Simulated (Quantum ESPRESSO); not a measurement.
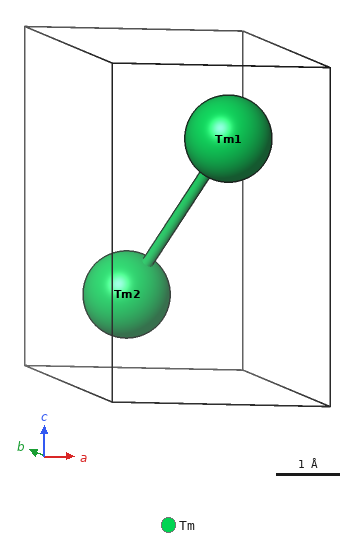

**Figure 1.** The input geometry (ball-and-stick view of the cell of the calculation, seen slightly off an axis; atoms are numbered from 1 in the order of the input). An atom can appear more than once, as a periodic image. Near neighbours in the periodic cell (some may lie outside the picture): Tm has 12 Tm at 3.45 to 3.54 Å.

**Run report: Tm, band-structure run (part 1 of 3)**

The run: band-structure run of Tm (2 atoms in the cell). Method and program: Kohn-Sham DFT of a periodic cell, PBEsol, SSSP 1.3 efficiency PBE, spin-polarised (Quantum ESPRESSO 7.5).

The structure derives from an entry of the Crystallography Open Database.

## Input file
```
&CONTROL
  calculation = 'scf'
  prefix = 'pwscf'
  outdir = './tmp'
  pseudo_dir = './pseudo'
  tprnfor = .true.
  tstress = .true.
  disk_io = 'low'
/
&SYSTEM
  ibrav = 0
  celldm(1) = 8
  nat = 2
  ntyp = 1
  ecutwfc = 55
  ecutrho = 440
  nbnd = 35
  input_dft = 'pbesol'
  occupations = 'smearing'
  smearing = 'fd'
  degauss = 0.00367493
  nspin = 2
  starting_magnetization(1) = 0.087
/
&ELECTRONS
  conv_thr = 4d-10
  electron_maxstep = 120
  mixing_beta = 0.3
/
ATOMIC_SPECIES
Tm   168.9342 Tm.paw.z_23.atompaw.wentzcovitch.v1.2.upf
CELL_PARAMETERS alat
  0.8356132707330   0.0000000000000   0.0000000000000
 -0.4178066353665   0.7236623201971   0.0000000000000
  0.0000000000000   0.0000000000000   1.3120840914808
ATOMIC_POSITIONS crystal
Tm     0.6666666667    0.3333333333    0.7500000000
Tm     0.3333333333    0.6666666667    0.2500000000
K_POINTS automatic
9 9 5 0 0 0
```

## File bands.in
```
&CONTROL
  calculation = 'bands'
  prefix = 'pwscf'
  outdir = './tmp'
  pseudo_dir = './pseudo'
  disk_io = 'low'
  verbosity = 'high'
/
&SYSTEM
  ibrav = 0
  celldm(1) = 8
  nat = 2
  ntyp = 1
  ecutwfc = 55
  ecutrho = 440
  nbnd = 35
  input_dft = 'pbesol'
  occupations = 'smearing'
  smearing = 'fd'
  degauss = 0.00367493
  nspin = 2
  starting_magnetization(1) = 0.087
/
&ELECTRONS
  conv_thr = 1d-08
  electron_maxstep = 120
  mixing_beta = 0.3
  diago_full_acc = .true.
  startingwfc = 'random'
/
ATOMIC_SPECIES
Tm   168.9342 Tm.paw.z_23.atompaw.wentzcovitch.v1.2.upf
CELL_PARAMETERS alat
  0.8356132707330   0.0000000000000   0.0000000000000
 -0.4178066353665   0.7236623201971   0.0000000000000
  0.0000000000000   0.0000000000000   1.3120840914808
ATOMIC_POSITIONS crystal
Tm     0.6666666667    0.3333333333    0.7500000000
Tm     0.3333333333    0.6666666667    0.2500000000
K_POINTS crystal
60
 0.0000000000  0.0000000000  0.0000000000 1
 0.0714285714  0.0000000000  0.0000000000 1
 0.1428571429  0.0000000000  0.0000000000 1
 0.2142857143  0.0000000000  0.0000000000 1
 0.2857142857  0.0000000000  0.0000000000 1
 0.3571428571  0.0000000000  0.0000000000 1
 0.4285714286  0.0000000000  0.0000000000 1
 0.5000000000  0.0000000000  0.0000000000 1
 0.4583333333  0.0833333333  0.0000000000 1
 0.4166666667  0.1666666667  0.0000000000 1
 0.3750000000  0.2500000000  0.0000000000 1
 0.3333333333  0.3333333333  0.0000000000 1
 0.2962962963  0.2962962963  0.0000000000 1
 0.2592592593  0.2592592593  0.0000000000 1
 0.2222222222  0.2222222222  0.0000000000 1
 0.1851851852  0.1851851852  0.0000000000 1
 0.1481481481  0.1481481481  0.0000000000 1
 0.1111111111  0.1111111111  0.0000000000 1
 0.0740740741  0.0740740741  0.0000000000 1
 0.0370370370  0.0370370370  0.0000000000 1
 0.0000000000  0.0000000000  0.0000000000 1
 0.0000000000  0.0000000000  0.1250000000 1
 0.0000000000  0.0000000000  0.2500000000 1
 0.0000000000  0.0000000000  0.3750000000 1
 0.0000000000  0.0000000000  0.5000000000 1
 0.0625000000  0.0000000000  0.5000000000 1
 0.1250000000  0.0000000000  0.5000000000 1
 0.1875000000  0.0000000000  0.5000000000 1
 0.2500000000  0.0000000000  0.5000000000 1
 0.3125000000  0.0000000000  0.5000000000 1
 0.3750000000  0.0000000000  0.5000000000 1
 0.4375000000  0.0000000000  0.5000000000 1
 0.5000000000  0.0000000000  0.5000000000 1
 0.4666666667  0.0666666667  0.5000000000 1
 0.4333333333  0.1333333333  0.5000000000 1
 0.4000000000  0.2000000000  0.5000000000 1
 0.3666666667  0.2666666667  0.5000000000 1
 0.3333333333  0.3333333333  0.5000000000 1
 0.3030303030  0.3030303030  0.5000000000 1
 0.2727272727  0.2727272727  0.5000000000 1
 0.2424242424  0.2424242424  0.5000000000 1
 0.2121212121  0.2121212121  0.5000000000 1
 0.1818181818  0.1818181818  0.5000000000 1
 0.1515151515  0.1515151515  0.5000000000 1
 0.1212121212  0.1212121212  0.5000000000 1
 0.0909090909  0.0909090909  0.5000000000 1
 0.0606060606  0.0606060606  0.5000000000 1
 0.0303030303  0.0303030303  0.5000000000 1
 0.0000000000  0.0000000000  0.5000000000 1
 0.5000000000  0.0000000000  0.5000000000 1
 0.5000000000  0.0000000000  0.3750000000 1
 0.5000000000  0.0000000000  0.2500000000 1
 0.5000000000  0.0000000000  0.1250000000 1
 0.5000000000  0.0000000000  0.0000000000 1
 0.3333333333  0.3333333333  0.0000000000 1
 0.3333333333  0.3333333333  0.1000000000 1
 0.3333333333  0.3333333333  0.2000000000 1
 0.3333333333  0.3333333333  0.3000000000 1
 0.3333333333  0.3333333333  0.4000000000 1
 0.3333333333  0.3333333333  0.5000000000 1
```

Run on 2 threads of Arm Neoverse V1, 24 GiB of memory available, shared host.

Run as:
```bash
OMP_NUM_THREADS=1 mpirun -n 2 pw.x -nk 2 -in pw.in > pw.out
OMP_NUM_THREADS=1 mpirun -n 2 pw.x -nk 2 -in bands.in > bands.out
```

## What the program printed
```
This program is part of the open-source Quantum ESPRESSO suite
     for quantum simulation of materials; please cite
         "P. Giannozzi et al., J. Phys.:Condens. Matter 21 395502 (2009);
         "P. Giannozzi et al., J. Phys.:Condens. Matter 29 465901 (2017);
         "P. Giannozzi et al., J. Chem. Phys. 152 154105 (2020);
          URL
     in publications or presentations arising from this work. More details at

     file Tm.paw.z_23.atompaw.wentzcovitch.v1.2.upf: wavefunction(s)  6S 0P 5D 0D 4F 0F renormalized

     IMPORTANT: XC functional enforced from input :
     Exchange-correlation= PBESOL
                           (   1   4  10   8   0   0   0)
     Any further DFT definition will be discarded
     Please, verify this is what you really want

     Message from routine setup:
     using ibrav=0 with symmetry is DISCOURAGED, use correct ibrav instead

     K-points division:     npool     =       2
     Subspace diagonalization in iterative solution of the eigenvalue problem:
     a serial algorithm will be used

     G-vector sticks info
     --------------------
     sticks:   dense  smooth     PW     G-vecs:    dense   smooth      PW
     Sum        1369     673    199                63383    22405    3609

     Using Slab Decomposition

     bravais-lattice index     =            0
     lattice parameter (alat)  =       8.0000  a.u.
     unit-cell volume          =     406.2309 (a.u.)^3
     number of atoms/cell      =            2
     number of atomic types    =            1
     number of electrons       =        46.00
     number of Kohn-Sham states=           35
     kinetic-energy cutoff     =      55.0000  Ry
     charge density cutoff     =     440.0000  Ry
     scf convergence threshold =      4.0E-10
     mixing beta               =       0.3000
     number of iterations used =            8  plain     mixing
     Exchange-correlation= PBESOL
                           (   1   4  10   8   0   0   0)

     celldm(1)=   8.000000  celldm(2)=   0.000000  celldm(3)=   0.000000
     celldm(4)=   0.000000  celldm(5)=   0.000000  celldm(6)=   0.000000

     crystal axes: (cart. coord. in units of alat)
               a(1) = (   0.835613   0.000000   0.000000 )
               a(2) = (  -0.417807   0.723662   0.000000 )
               a(3) = (   0.000000   0.000000   1.312084 )

     reciprocal axes: (cart. coord. in units 2 pi/alat)
               b(1) = (  1.196726  0.690930 -0.000000 )
               b(2) = (  0.000000  1.381860  0.000000 )
               b(3) = (  0.000000 -0.000000  0.762146 )

     PseudoPot. # 1 for Tm read from file:
     Tm.paw.z_23.atompaw.wentzcovitch.v1.2.upf
     Pseudo is Projector augmented-wave + core cor, Zval = 23.0
     Generated using ATOMPAW code
     Shape of augmentation charge: BESSEL
     Using radial grid of 1116 points,  8 beta functions with:
                l(1) =   0
                l(2) =   0
                l(3) =   1
                l(4) =   1
                l(5) =   2
                l(6) =   2
                l(7) =   3
                l(8) =   3
     Q(r) pseudized with 0 coefficients

     atomic species   valence    mass     pseudopotential
     Tm               23.00   168.93420     Tm( 1.00)

     Starting magnetic structure
     atomic species   magnetization
     Tm              0.087

     24 Sym. Ops., with inversion, found (12 have fractional translation)

   Cartesian axes

     site n.     atom                  positions (alat units)
         1        Tm     tau(   1) = (   0.4178066   0.2412208   0.9840631  )
         2        Tm     tau(   2) = (  -0.0000000   0.4824415   0.3280210  )

     number of k points=    36  Fermi-Dirac smearing, width (Ry)=  0.0037
                       cart. coord. in units 2pi/alat
        k(    1) = (   0.0000000   0.0000000   0.0000000), wk =   0.0024691
        k(    2) = (   0.0000000   0.0000000   0.1524293), wk =   0.0049383
        k(    3) = (   0.0000000   0.0000000   0.3048585), wk =   0.0049383
        k(    4) = (   0.0000000   0.1535400   0.0000000), wk =   0.0148148
        k(    5) = (   0.0000000   0.1535400   0.1524293), wk =   0.0296296
        k(    6) = (   0.0000000   0.1535400   0.3048585), wk =   0.0296296
        k(    7) = (   0.0000000   0.3070800   0.0000000), wk =   0.0148148
        k(    8) = (   0.0000000   0.3070800   0.1524293), wk =   0.0296296
        k(    9) = (   0.0000000   0.3070800   0.3048585), wk =   0.0296296
        k(   10) = (   0.0000000   0.4606200   0.0000000), wk =   0.0148148
        k(   11) = (   0.0000000   0.4606200   0.1524293), wk =   0.0296296
        k(   12) = (   0.0000000   0.4606200   0.3048585), wk =   0.0296296
        k(   13) = (   0.0000000   0.6141600   0.0000000), wk =   0.0148148
        k(   14) = (   0.0000000   0.6141600   0.1524293), wk =   0.0296296
        k(   15) = (   0.0000000   0.6141600   0.3048585), wk =   0.0296296
        k(   16) = (   0.1329695   0.2303100   0.0000000), wk =   0.0148148
        k(   17) = (   0.1329695   0.2303100   0.1524293), wk =   0.0296296
        k(   18) = (   0.1329695   0.2303100   0.3048585), wk =   0.0296296
        k(   19) = (   0.1329695   0.3838500   0.0000000), wk =   0.0296296
        k(   20) = (   0.1329695   0.3838500   0.1524293), wk =   0.0592593
        k(   21) = (   0.1329695   0.3838500   0.3048585), wk =   0.0592593
        k(   22) = (   0.1329695   0.5373900   0.0000000), wk =   0.0296296
        k(   23) = (   0.1329695   0.5373900   0.1524293), wk =   0.0592593
        k(   24) = (   0.1329695   0.5373900   0.3048585), wk =   0.0592593
        k(   25) = (   0.1329695   0.6909300   0.0000000), wk =   0.0148148
        k(   26) = (   0.1329695   0.6909300   0.1524293), wk =   0.0296296
        k(   27) = (   0.1329695   0.6909300   0.3048585), wk =   0.0296296
        k(   28) = (   0.2659391   0.4606200   0.0000000), wk =   0.0148148
        k(   29) = (   0.2659391   0.4606200   0.1524293), wk =   0.0296296
        k(   30) = (   0.2659391   0.4606200   0.3048585), wk =   0.0296296
        k(   31) = (   0.2659391   0.6141600   0.0000000), wk =   0.0296296
        k(   32) = (   0.2659391   0.6141600   0.1524293), wk =   0.0592593
        k(   33) = (   0.2659391   0.6141600   0.3048585), wk =   0.0592593
        k(   34) = (   0.3989086   0.6909300   0.0000000), wk =   0.0049383
        k(   35) = (   0.3989086   0.6909300   0.1524293), wk =   0.0098765
        k(   36) = (   0.3989086   0.6909300   0.3048585), wk =   0.0098765

     Dense  grid:    63383 G-vectors     FFT dimensions: (  45,  45,  72)

     Smooth grid:    22405 G-vectors     FFT dimensions: (  32,  32,  50)

     Generating pointlists ...
     new r_m :   0.3359 (alat units)  2.6873 (a.u.) for type    1

     Initial potential from superposition of free atoms

     starting charge      45.9913, renormalised to      46.0000
     Starting wfcs are   64 randomized atomic wfcs
     Checking if some PAW data can be deallocated...

     Self-consistent Calculation

     iteration #  1     ecut=    55.00 Ry     beta= 0.30
     Davidson diagonalization with overlap
     ethr =  1.00E-02,  avg # of iterations =  6.0

     total energy              =   -1873.85787125 Ry
     estimated scf accuracy    <       2.87601176 Ry

     total magnetization       =     0.25 Bohr mag/cell
     absolute magnetization    =     0.25 Bohr mag/cell

     iteration #  2     ecut=    55.00 Ry     beta= 0.30
     Davidson diagonalization with overlap
     ethr =  6.25E-03,  avg # of iterations =  3.6

     total energy              =   -1871.46356588 Ry
     estimated scf accuracy    <      47.43299748 Ry

     total magnetization       =     7.79 Bohr mag/cell
     absolute magnetization    =     7.80 Bohr mag/cell

     iteration #  3     ecut=    55.00 Ry     beta= 0.30
     Davidson diagonalization with overlap
     ethr =  6.25E-03,  avg # of iterations =  2.3

     total energy              =   -1875.68205652 Ry
     estimated scf accuracy    <       0.49237717 Ry

     total magnetization       =     1.39 Bohr mag/cell
     absolute magnetization    =     1.39 Bohr mag/cell

     iteration #  4     ecut=    55.00 Ry     beta= 0.30
     Davidson diagonalization with overlap
     ethr =  1.07E-03,  avg # of iterations =  1.1

     total energy              =   -1875.73940289 Ry
     estimated scf accuracy    <       0.06370076 Ry

     total magnetization       =     2.88 Bohr mag/cell
     absolute magnetization    =     2.88 Bohr mag/cell

     iteration #  5     ecut=    55.00 Ry     beta= 0.30
     Davidson diagonalization with overlap
     ethr =  1.38E-04,  avg # of iterations =  2.5

     total energy              =   -1875.74154472 Ry
     estimated scf accuracy    <       0.00881435 Ry

     total magnetization       =     2.63 Bohr mag/cell
     absolute magnetization    =     2.63 Bohr mag/cell

     iteration #  6     ecut=    55.00 Ry     beta= 0.30
     Davidson diagonalization with overlap
     ethr =  1.92E-05,  avg # of iterations =  4.1

     total energy              =   -1875.73872323 Ry
     estimated scf accuracy    <       0.06354042 Ry

     total magnetization       =     2.10 Bohr mag/cell
     absolute magnetization    =     2.12 Bohr mag/cell

     iteration #  7     ecut=    55.00 Ry     beta= 0.30
     Davidson diagonalization with overlap
     ethr =  1.92E-05,  avg # of iterations =  1.6

     total energy              =   -1875.74897869 Ry
     estimated scf accuracy    <       0.02260130 Ry

     total magnetization       =     2.70 Bohr mag/cell
     absolute magnetization    =     2.89 Bohr mag/cell

     iteration #  8     ecut=    55.00 Ry     beta= 0.30
     Davidson diagonalization with overlap
     ethr =  1.92E-05,  avg # of iterations =  1.0

     total energy              =   -1875.74872459 Ry
     estimated scf accuracy    <       0.01440646 Ry

     total magnetization       =     2.64 Bohr mag/cell
     absolute magnetization    =     2.84 Bohr mag/cell

     iteration #  9     ecut=    55.00 Ry     beta= 0.30
     Davidson diagonalization with overlap
     ethr =  1.92E-05,  avg # of iterations =  1.0

     total energy              =   -1875.74994858 Ry
     estimated scf accuracy    <       0.00415744 Ry

     total magnetization       =     2.51 Bohr mag/cell
     absolute magnetization    =     2.78 Bohr mag/cell

     iteration # 10     ecut=    55.00 Ry     beta= 0.30
     Davidson diagonalization with overlap
     ethr =  9.04E-06,  avg # of iterations =  1.0

     total energy              =   -1875.75004217 Ry
     estimated scf accuracy    <       0.00966350 Ry

     total magnetization       =     2.49 Bohr mag/cell
     absolute magnetization    =     2.90 Bohr mag/cell

     iteration # 11     ecut=    55.00 Ry     beta= 0.30
     Davidson diagonalization with overlap
     ethr =  9.04E-06,  avg # of iterations =  1.0

     total energy              =   -1875.74979372 Ry
     estimated scf accuracy    <       0.00456211 Ry

     total magnetization       =     2.45 Bohr mag/cell
     absolute magnetization    =     2.84 Bohr mag/cell

     iteration # 12     ecut=    55.00 Ry     beta= 0.30
     Davidson diagonalization with overlap
     ethr =  9.04E-06,  avg # of iterations =  1.0

     total energy              =   -1875.74961511 Ry
     estimated scf accuracy    <       0.00780759 Ry

     total magnetization       =     2.51 Bohr mag/cell
     absolute magnetization    =     2.87 Bohr mag/cell

     iteration # 13     ecut=    55.00 Ry     beta= 0.30
     Davidson diagonalization with overlap
     ethr =  9.04E-06,  avg # of iterations =  1.0

     total energy              =   -1875.74740259 Ry
     estimated scf accuracy    <       0.00443188 Ry

     total magnetization       =     2.42 Bohr mag/cell
     absolute magnetization    =     2.83 Bohr mag/cell

     iteration # 14     ecut=    55.00 Ry     beta= 0.30
     Davidson diagonalization with overlap
     ethr =  9.04E-06,  avg # of iterations =  1.1

     total energy              =   -1875.74826104 Ry
     estimated scf accuracy    <       0.01328759 Ry

     total magnetization       =     2.56 Bohr mag/cell
     absolute magnetization    =     2.85 Bohr mag/cell

     iteration # 15     ecut=    55.00 Ry     beta= 0.30
     Davidson diagonalization with overlap
     ethr =  9.04E-06,  avg # of iterations =  1.1

     total energy              =   -1875.74706100 Ry
     estimated scf accuracy    <       0.00455980 Ry

     total magnetization       =     2.42 Bohr mag/cell
     absolute magnetization    =     2.86 Bohr mag/cell

     iteration # 16     ecut=    55.00 Ry     beta= 0.30
     Davidson diagonalization with overlap
     ethr =  9.04E-06,  avg # of iterations =  1.5

     total energy              =   -1875.74290418 Ry
     estimated scf accuracy    <       0.00013142 Ry

     total magnetization       =     2.39 Bohr mag/cell
     absolute magnetization    =     2.69 Bohr mag/cell

     iteration # 17     ecut=    55.00 Ry     beta= 0.30
     Davidson diagonalization with overlap
     ethr =  2.86E-07,  avg # of iterations =  4.2

     total energy              =   -1875.75158627 Ry
     estimated scf accuracy    <       0.00151357 Ry

     total magnetization       =     2.19 Bohr mag/cell
     absolute magnetization    =     3.07 Bohr mag/cell

     iteration # 18     ecut=    55.00 Ry     beta= 0.30
     Davidson diagonalization with overlap
     ethr =  2.86E-07,  avg # of iterations =  2.5

     total energy              =   -1875.75156034 Ry
     estimated scf accuracy    <       0.00048423 Ry

     total magnetization       =     2.21 Bohr mag/cell
     absolute magnetization    =     2.93 Bohr mag/cell

     iteration # 19     ecut=    55.00 Ry     beta= 0.30
     Davidson diagonalization with overlap
     ethr =  2.86E-07,  avg # of iterations =  2.2

     total energy              =   -1875.75123256 Ry
     estimated scf accuracy    <       0.00014891 Ry

     total magnetization       =     2.19 Bohr mag/cell
     absolute magnetization    =     2.93 Bohr mag/cell

     iteration # 20     ecut=    55.00 Ry     beta= 0.30
     Davidson diagonalization with overlap
     ethr =  2.86E-07,  avg # of iterations =  1.3

     total energy              =   -1875.75157946 Ry
     estimated scf accuracy    <       0.00037942 Ry

     total magnetization       =     2.20 Bohr mag/cell
     absolute magnetization    =     2.89 Bohr mag/cell

     iteration # 21     ecut=    55.00 Ry     beta= 0.30
     Davidson diagonalization with overlap
     ethr =  2.86E-07,  avg # of iterations =  1.0

     total energy              =   -1875.75081321 Ry
     estimated scf accuracy    <       0.00008578 Ry
```

Run time: the PBEsol band structure behind this (2 atoms in its input) took 6.2 min of wall time on 2 MPI ranks of Arm Neoverse V1. The machine was shared with other jobs.
